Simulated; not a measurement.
**Single-point calculation, with input and output: MgI2**

MgI2 (P-3m1, 3 atoms in the cell), computed with DFT, r2SCAN, PAW with the program's default frozen-core files, scalar-relativistic; levels at fixed fractional wave vectors of a strained or displaced cell, no spin polarisation.

The structure derives from an entry of the Crystallography Open Database. It belongs to a series of runs on one base structure; here: film at in-plane strain -0.01.

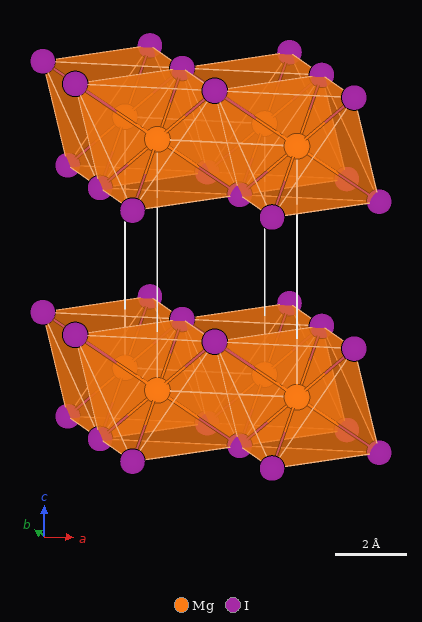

Fig. 1: The structure (polyhedral view of the cell of the calculation, seen slightly off an axis; polyhedra are completed across the faces of the cell).

The input:
```yaml
crystal:
  lattice:
    - [4.14455911471, 0.0, 0.0]
    - [-2.07227955736, 3.58929348082, 0.0]
    - [0.0, 0.0, 7.21378910578]
  atoms:
    - { symbol: Mg, position: [0.0, 0.0, 0.0] }
    - { symbol: I, position: [0.333333333333, 0.666666666667, 0.232867325497] }
    - { symbol: I, position: [0.666666666667, 0.333333333333, 0.767132674503] }
kpoints:
  mp_grid: { grid: [6, 6, 4] }
scf:
  occupations: { method: fixed }
  convergence: { dr2_threshold: 1.0e-10 }
hamiltonian:
  xc: r2scan
  pseudopotentials: { kind: paw }
output:
  forces: true
  stress: true
  eigenstates:
    kpoints:
      - [0.0, 0.0, 0.0]
      - [0.520470637, -0.520470637, -0.317427025]
      - [0.0, 0.520470637, -0.317427025]
      - [0.520470637, 0.0, 0.317427025]
      - [-0.666666667, 0.333333333, 0.0]
      - [0.0, 0.0, -0.5]
      - [-0.5, 0.0, 0.0]
      - [-0.5, 0.5, 0.0]
      - [0.0, -0.5, 0.0]
      - [-0.5, 0.0, -0.5]
      - [-0.5, 0.5, 0.5]
      - [0.0, -0.5, 0.5]
  eigenvalues: true
```

Run on 1 thread of Arm Neoverse N1, 112 GiB of memory available, shared host.

Launched with:
```bash
dft run input.yaml --threads 1 --pin off --max-ram 3072MiB --backend cpu --events-out ev --progress --plain --runs-dir out
```

Log:
```
Engine: dft, aarch64-unknown-linux-gnu
Pseudopotentials: kind: paw
Pseudopotential: Mg, paw, valence charge 10, recommended cutoff 500 eV (meta_gga), Mg.paw
Pseudopotential: I, paw, valence charge 17, recommended cutoff 500 eV (meta_gga), I.paw
Functional definition: r2SCAN
  parameter k0 = 0.174
  parameter k1 = 0.065
  parameter a1 = 4.9479
  exchange = r2scan_x(k0 = k0, k1 = k1, a1 = a1)
  correlation = r2scan_c
Crystal: 3 atoms, lattice volume = 107.313 Å³
Basis set: ecut = 500 eV, 2673 PW (Γ), exchange–correlation on 128×128×216 points (64 copies of the dense FFT grid, shifted against one another)
Bands: 27, of which v1, the nominal top of the filled ones, is band 22 counted from 1 (21 counted from 0)
Symmetry: 12 space group operations
Space group: P-3m1 (ITA 164), of the structure as read, at distance tolerance 4.8e-5 Å
k-points: 24 of 144
Non-local potential: Mg, projectors of the file, l = 0: 3, l = 1: 2, l = 2: 1
Non-local potential: I, projectors of the file, l = 0: 2, l = 1: 2, l = 2: 2, l = 3: 2
PAW form: soft (Blöchl's): semilocal exchange-correlation on the pseudo side does not see the compensation charge
PAW frozen core: Mg, regenerated for the run's functional (the file was generated under x = pbe(κ = 0.804, μ = 0.2195149727645171), c = pbe(β = 0.06672455060314922))
PAW frozen core: I, regenerated for the run's functional (the file was generated under x = pbe(κ = 0.804, μ = 0.2195149727645171), c = pbe(β = 0.06672455060314922))
PAW one-centre angular grid: Mg, 302 points (default); XC on 224 Gauss nodes
PAW one-centre angular grid: I, 590 points (default); XC on 160 Gauss nodes
Initial density: superposition of atomic densities (neutral atoms: chi_scale 0, normalization atom), corrected by the library's trained network
Initial wavefunctions: pseudopotential atomic-orbital guess
Functional: x = r2scan, c = r2scan; τ floored in thin density (d = 2e-4 eV/Å³)
SCF iter   1: F=—  HF=-16986.104617 eV  |F-HF|=—  |Δ(HF+E_count)|=         —  Δρ=4.11e-3  dr2=1.40e-2  dr2_τ=2.49e-3  ethr=1.77e-3  ⟨swp⟩=5.0  Hψ=2487  notcnv=0  defer=59
preconditioner: auto → Resta (q_TF=auto, 2.352 Å⁻¹)  ε∞=2.7  [insulator: Δε(μ)=4.183 eV  Ē_g=10.887 eV  n_scr=22 (ndim 8)  ℏωp=14.3 eV  f_vac=0.144  ε∞_Penn≈2.7]
SCF iter   2: F=—  HF=-16986.136970 eV  |F-HF|=—  |Δ(HF+E_count)|=   3.24e-2  Δρ=1.89e-3  dr2=4.41e-3  dr2_τ=6.76e-5  ethr=3.18e-5  ⟨swp⟩=3.0  Hψ=1465  notcnv=0  defer=69
SCF iter   3: F=—  HF=-16986.137152 eV  |F-HF|=—  |Δ(HF+E_count)|=   1.82e-4  Δρ=5.06e-4  dr2=2.76e-4  dr2_τ=9.50e-6  ethr=1.00e-5  ⟨swp⟩=3.3  Hψ=1212  notcnv=0  defer=69
SCF iter   4: F=—  HF=-16986.137216 eV  |F-HF|=—  |Δ(HF+E_count)|=   6.42e-5  Δρ=1.11e-4  dr2=1.33e-5  dr2_τ=3.06e-7  ethr=6.27e-7  ⟨swp⟩=2.9  Hψ=1141  notcnv=0  defer=69
SCF iter   5: F=—  HF=-16986.137219 eV  |F-HF|=—  |Δ(HF+E_count)|=   3.18e-6  Δρ=2.23e-5  dr2=7.31e-7  dr2_τ=1.96e-8  ethr=3.02e-8  ⟨swp⟩=2.7  Hψ=1054  notcnv=0  defer=68
SCF iter   6: F=—  HF=-16986.137217 eV  |F-HF|=—  |Δ(HF+E_count)|=   2.46e-6  Δρ=6.20e-6  dr2=4.04e-8  dr2_τ=1.46e-9  ethr=1.66e-9  ⟨swp⟩=2.0  Hψ=1032  notcnv=0  defer=67
SCF iter   7: F=—  HF=-16986.137217 eV  |F-HF|=—  |Δ(HF+E_count)|=   1.27e-8  Δρ=1.73e-6  dr2=3.16e-9  dr2_τ=6.47e-11  ethr=9.18e-11  ⟨swp⟩=2.0  Hψ=1128  notcnv=0  defer=67
SCF iter   8: F=—  HF=-16986.137217 eV  |F-HF|=—  |Δ(HF+E_count)|=   1.44e-9  Δρ=3.33e-7  dr2=1.39e-10  dr2_τ=2.47e-12  ethr=7.18e-12  ⟨swp⟩=3.0  Hψ=1205  notcnv=0  defer=67
SCF iter   9: F=-16986.137217 eV  HF=-16986.137217 eV  |F-HF|=0.00e0  |Δ(HF+E_count)|=  3.27e-11  Δρ=9.19e-8  dr2=8.14e-12  dr2_τ=1.32e-13  ethr=1.00e-12  ⟨swp⟩=13.1  Hψ=3604  notcnv=0
SCF 1 converged in 9 iterations: F = -16986.137217 eV  dr2 = 8.14e-12
  greatest PAW one-centre occupation: 1.000 electrons in one spin orbital (limit 2), on the Mg atom at site 0 (counted from 0), in its partial waves of l = 0
NSCF: frozen V_eff on 12 k-points
SCF converged after 9 iterations
Free energy (F): -16986.137217 eV
Harris-Foulkes:  -16986.137217 eV  (|F-HF|=0.00e0)
Internal energy: -16986.137217 eV  (E = F + TS)
E sigma→0 (E₀):  -16986.137217 eV
Fermi energy:    4.044192 eV
--- Per-component energies (eV) ---
  E_band       = -1191.048005
  E_kinetic    = 453.159468
  E_local      = -6094.592873  (includes V_loc(G=0)·N_el)
  E_nonlocal   = -84.931801
  E_hartree    = 2868.359365
  E_xc         = -269.143566
  E_vxc        = -318.781210  (∫ρ·V_xc dr)
  E_paw        = -9975.265888  (= ΣΔE_a)
  E_vpaw       = -901.458745  (= ΣTr[D̂ρ^β])
  E_aug_tail   = -0.000061  (compensation charges beyond the density's cutoff)
  E_vtau       = 18.838508  (kinetic-family band-sum trace: ∫τ·v_τ [+ j·A + Jᵃ·Aᵃ] dr)
  E_ewald      = -3883.841758
  E_core_change = 0.119898  (= ΣΔE_core)
  E_smearing   = -0.000000  (= −TS)
  E_closure    = 0.000000  (closes the sum)
  Σ components = -16986.137217   (vs F -16986.137217, Δ=0.00e0)
--- Forces (eV/Å), atoms counted from 1 ---
  atom   1  Mg     0.00000000     0.00000000     0.00000000
  atom   2  I      0.00000000    -0.00000000     0.00004050
  atom   3  I     -0.00000000     0.00000000    -0.00004050
  max |Σ_I F_I| component: 2.31e-18 eV/Å
--- Stress (GPa, compression-positive) ---
        0.610132      -0.000000      -0.000000
       -0.000000       0.610132       0.000000
       -0.000000       0.000000       0.000663
  P = ⅓ Tr σ = 0.4070 GPa (4.070 kbar)
--- Band table (eV; the first three rows and the last of 24) ---
  k-point 0: bands = ["-74.0415", "-40.3807", "-40.3807", "-40.3802", "-40.3802", "-40.3710", "-40.3710", "-40.3705", "-40.3705", "-40.3656", "-40.3653", "-39.1382", "-39.1382", "-39.1365", "-8.2823", "-7.6223", "0.6684", "3.6979", "3.6979", "3.8759", "4.0442", "4.0442", "8.6188", "9.6348", "11.4623", "11.4623", "11.9283"]
  k-point 1: bands = ["-74.0415", "-40.3807", "-40.3807", "-40.3802", "-40.3802", "-40.3710", "-40.3710", "-40.3705", "-40.3705", "-40.3656", "-40.3654", "-39.1382", "-39.1382", "-39.1365", "-8.2415", "-7.6775", "0.9247", "3.3685", "3.7225", "3.7225", "4.0181", "4.0181", "9.0745", "9.6702", "11.3979", "11.3979", "12.1074"]
  k-point 2: bands = ["-74.0415", "-40.3807", "-40.3807", "-40.3801", "-40.3801", "-40.3710", "-40.3710", "-40.3706", "-40.3706", "-40.3655", "-40.3654", "-39.1382", "-39.1382", "-39.1365", "-8.1914", "-7.7417", "1.2987", "2.7844", "3.7525", "3.7525", "3.9867", "3.9867", "9.5034", "9.6922", "11.3407", "11.3407", "12.6557"]
  k-point 23: bands = ["-74.0415", "-40.3801", "-40.3797", "-40.3797", "-40.3797", "-40.3711", "-40.3710", "-40.3710", "-40.3706", "-40.3648", "-40.3648", "-39.1392", "-39.1392", "-39.1357", "-7.3752", "-7.3752", "0.9379", "1.3996", "1.3996", "1.9315", "3.4166", "3.4166", "9.4366", "10.5080", "10.5080", "11.9679", "13.2243"]
```

Results in brief:

| quantity | value |
| --- | --- |
| outcome | converged |
| space group (tolerance 0.01 Å) | P-3m1 (164) |
| electrons treated | 44 |
| free energy | −16986.1372 eV |
| Fermi energy | 4.044 eV |
| gap on the k-point mesh | 4.21 eV |
| pressure | 0.41 GPa |
| largest force (length of the vector) | under 0.001 eV/Å |
| wall time | 28 s |
| peak memory | 0.6 GiB |
